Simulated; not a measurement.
# How many bands does the GW gap of RbCl (Fm-3m) need?, part 2 of 2

Wanted: a G0W0 gap for RbCl (Fm-3m) that is converged in bands and cutoff, or an estimate of the limit.

G0W0 on PBE, plane waves, PAW; PAW set soft_1. Known limits of the many-body steps: not at the basis limit; no spin-orbit coupling.

So far. Step 4 (457 empty bands, screening to 200 eV): Against the run with 4×4×4 mesh, 212 empty bands, screening to 120 eV, PAW set soft_1 files, the gap moves by +0.12 eV.

## (5) Changing the frequency model: 4×4×4 mesh, 212 empty bands, screening to 120 eV, plasmon pole, PAW set soft_1 files

A plasmon pole stands in for the full frequency dependence of the screening; this run shows what that costs in accuracy. Bands and cutoff differ from the step before, so it is read against an earlier run that matches them.

Contents of input.yaml:

```yaml
crystal:
  lattice:
    - [0.0, 3.2895, 3.2895]
    - [3.2895, 0.0, 3.2895]
    - [3.2895, 3.2895, 0.0]
  atoms:
    - { symbol: Rb, position: [0.0, 0.0, 0.0] }
    - { symbol: Cl, position: [0.5, 0.5, 0.5] }
kpoints:
  mp_grid: { grid: [4, 4, 4] }
hamiltonian:
  xc: pbe
  pseudopotentials: { kind: paw, paw: { folder: soft_1 } }
scf:
  occupations: { method: fixed }
gw:
  n_empty_bands: 212
  ecut_chi: 120
  qp_bands: [v2, c2]
  qp_kpoints: band_edges
  screening: { model: godby_needs }
```

Started as:

```bash
$ dft run input.yaml --threads 24 --pin off --max-ram 82944MiB --backend cuda --events-out ev --progress --plain --runs-dir out --devices 1 --max-vram 78GiB
```

Numbers of over 12 decimals in the logs are rounded to 6 here.

What it wrote:

```text
GPUs: using 1 of 1 available (devices: 1).
[...]
GPU FFT provider: cuFFT
GPU libraries: cuBLAS 13.8.1, cuFFT 12.4.0, cuSOLVER 12.3.2
[...]
Crystal: 2 atoms, lattice volume = 71.190 Å³
Basis set: ecut = 420 eV, 1411 PW (Γ)
Bands: 12, of which v1, the nominal top of the filled ones, is band 8 counted from 1 (7 counted from 0)
Symmetry: 48 space group operations
[...]
k-points: 8 of 64
[...]
1    10      8.7873    -3.8298    -3.0708    -7.9049  0.8697     9.7972     9.7916  root
[...]
7     7      0.7869   -20.3676     2.5001   -15.8568  0.8103    -1.2577    -1.2238  root
     7     8      0.7869   -20.3676     2.5001   -15.8568  0.8103    -1.2577    -1.2238  root
     7     9      8.6919    -3.9392    -3.0477    -7.9284  0.8687     9.6385     9.6334  root
     7    10      8.6919    -3.9392    -3.0477    -7.9284  0.8687     9.6385     9.6334  root
[key lines of the parts left out:]
SCF converged after 7 iterations
Free energy (F): -4350.772880 eV
Fermi energy:    1.023641 eV
```

Wall time 3.4 s (1 × NVIDIA GB200 (shared by 2 runs) with 24 threads of Arm Neoverse V2, shared host); peak memory 1.3 GiB.

This step gave:

* bands summed: 220
* plasmon-pole fit frequency: 17.60 eV
* RPA ε∞ on this mesh (eigenvalues): 2.187, 2.187, 2.187
* plane waves in the screening matrix: 181
* G0W0 gap on the mesh: 7.613 eV
* k of the valence top: 0, 0, 0
* k of the conduction bottom: 0, 0, 0
* starting gap on the mesh: 5.004 eV
* least direct G0W0 gap on the computed points: 7.613 eV

Against the run with 4×4×4 mesh, 212 empty bands, screening to 120 eV, PAW set soft_1 files, the gap moves by −0.001 eV.

## (6) Changing the files: 4×4×4 mesh, 212 empty bands, screening to 120 eV, hard PAW files

Other atomic data (hard PAW) test the pseudisation: the cutoff goes from 420 to 660 eV, with the same valence electrons.

This step: G0W0 on PBE, plane waves, PAW.

input.yaml, the sections that differ from step 5:

```yaml
hamiltonian:
  xc: pbe
  pseudopotentials: { kind: paw, source: dft }
gw:
  n_empty_bands: 212
  ecut_chi: 120
  qp_bands: [v2, c2]
  qp_kpoints: band_edges
  screening: { model: contour_deformation }
# crystal, kpoints, scf: as in step 5
```

What it wrote:

```text
GPUs: using 1 of 1 available (devices: 1).
[...]
GPU FFT provider: cuFFT
GPU libraries: cuBLAS 13.8.1, cuFFT 12.4.0, cuSOLVER 12.3.2
[...]
Crystal: 2 atoms, lattice volume = 71.190 Å³
Basis set: ecut = 660 eV, 2733 PW (Γ)
Bands: 12, of which v1, the nominal top of the filled ones, is band 8 counted from 1 (7 counted from 0)
Symmetry: 48 space group operations
[...]
k-points: 8 of 64
[...]
1    10      8.7811    -3.8235    -3.1051    -7.8981  0.8622     9.7587     9.7506  root
[...]
7     7      0.7805   -20.3679     2.4949   -15.8568  0.8001    -1.2897    -1.2356  root
     7     8      0.7805   -20.3679     2.4949   -15.8568  0.8001    -1.2897    -1.2356  root
     7     9      8.6858    -3.9327    -3.0807    -7.9215  0.8607     9.6012     9.5940  root
     7    10      8.6858    -3.9327    -3.0807    -7.9215  0.8607     9.6012     9.5940  root
[key lines of the parts left out:]
SCF converged after 7 iterations
Free energy (F): -4357.290609 eV
Fermi energy:    1.017134 eV
```

The job ended after 3.1 s (1 × NVIDIA GB200 (shared by 2 runs) with 24 threads; peak memory 1.3 GiB; 8 s of CPU time).

Numbers from this step:

```yaml
bands_summed: 220
rpa_eps_infinity_on_this_mesh_eigenvalues: 2.187, 2.187, 2.187
plane_waves_in_the_screening_matrix: 181
g0w0_gap_on_the_mesh: 7.616 eV
k_of_the_valence_top: 0, 0, 0
k_of_the_conduction_bottom: 0, 0, 0
starting_gap_on_the_mesh: 5.005 eV
least_direct_g0w0_gap_on_the_computed_points: 7.616 eV
```

Against the run with 4×4×4 mesh, 212 empty bands, screening to 120 eV, PAW set soft_1 files, the gap moves by +0.002 eV.

## (7) The runs together

Times are wall times on 1 × NVIDIA GB200 (shared by 2 runs) with 24 threads of Arm Neoverse V2, shared host, good to a factor of about two.

```csv
mesh,files,frequency,bands summed,cutoff (eV),start (eV),G0W0 (eV),time,host memory (GiB)
4×4×4,PAW set soft_1,contour deformation,83,60,5.004,7.388,2.5 s,1.2
4×4×4,PAW set soft_1,contour deformation,220,120,5.004,7.613,2.8 s,1.2
4×4×4,PAW set soft_1,contour deformation,465,200,5.004,7.738,4.7 s,1.5
4×4×4,PAW set soft_1,plasmon pole,220,120,5.004,7.613,3.4 s,1.3
4×4×4,hard PAW,contour deformation,220,120,5.005,7.616,3.1 s,1.3
```

How the two edges are built up, in eV (the quasiparticle level is the starting level plus Σx plus Σc less Vxc):

```csv
run,edge,start,Σx,Σc,Vxc,Z,QP
83 bands,valence top,1.02,-20.68,2.78,-16.23,0.81,-0.65
83 bands,conduction bottom,6.03,-4.10,-2.89,-7.70,0.87,6.74
220 bands,valence top,1.02,-20.68,2.48,-16.23,0.80,-0.95
220 bands,conduction bottom,6.03,-4.10,-2.96,-7.70,0.87,6.67
465 bands,valence top,1.02,-20.68,2.29,-16.23,0.80,-1.14
465 bands,conduction bottom,6.03,-4.10,-3.03,-7.70,0.87,6.60
```

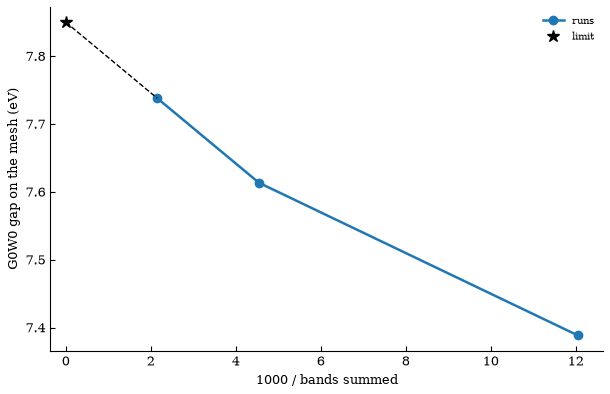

The gap against one over the number of bands; the dashed line carries the two highest rungs to the limit.

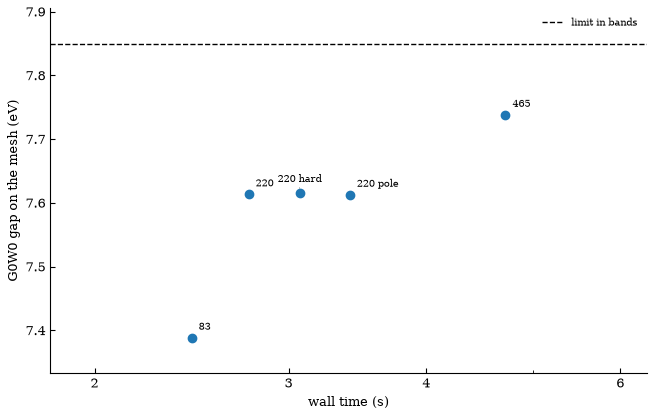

Result against wall time.

## (8) Outcome

| Property | Result |
| --- | --- |
| 83 bands, 60 eV | 7.388 eV |
| 220 bands, 120 eV | 7.613 eV |
| 465 bands, 200 eV | 7.738 eV |
| estimated limit in bands and cutoff | 7.85 eV |
| mesh and start | 4×4×4, PBE |

**Reading.** A line in one over the bands through the two highest rungs gives 7.85 eV, +0.11 eV from the top rung; the pair below gives 7.75 eV, so the estimate is still climbing. The rungs stand 0.46 eV (83 bands), 0.24 eV (220 bands) and 0.11 eV (465 bands) from it. From 83 to 465 bands the gap moves by +0.35 eV. Σc changes by −0.49 eV at the valence top and −0.14 eV at the conduction bottom, so the valence edge carries most of the change. The plasmon-pole model gives −0.001 eV against contour deformation, 0 % of the correction, and saved no time in this program. Hard PAW files move the gap by +0.002 eV at equal bands and cutoff, +0.001 eV of it in the start. The many-body steps are scalar-relativistic: spin-orbit coupling is not in them.

[Paths, hosts, dates, memory and timing lines, banners, echoed tables and standing remarks are left out of the program output.]

[Logs are printed without paths, hosts, clocks, repeated set-up lines and the standing remarks that a program may print on its own settings, such as how far it seeks lower states.]

[Runs of the session that timed out or met a known fault of the program may be left out.]

[Cells called generated may have been cut or substituted from an entry of the Crystallography Open Database or the Materials Project.]

[Hosts, paths, dates, database ids (printed as entryN), source tags and the programs' standing remarks are cut or masked in the printed files.]
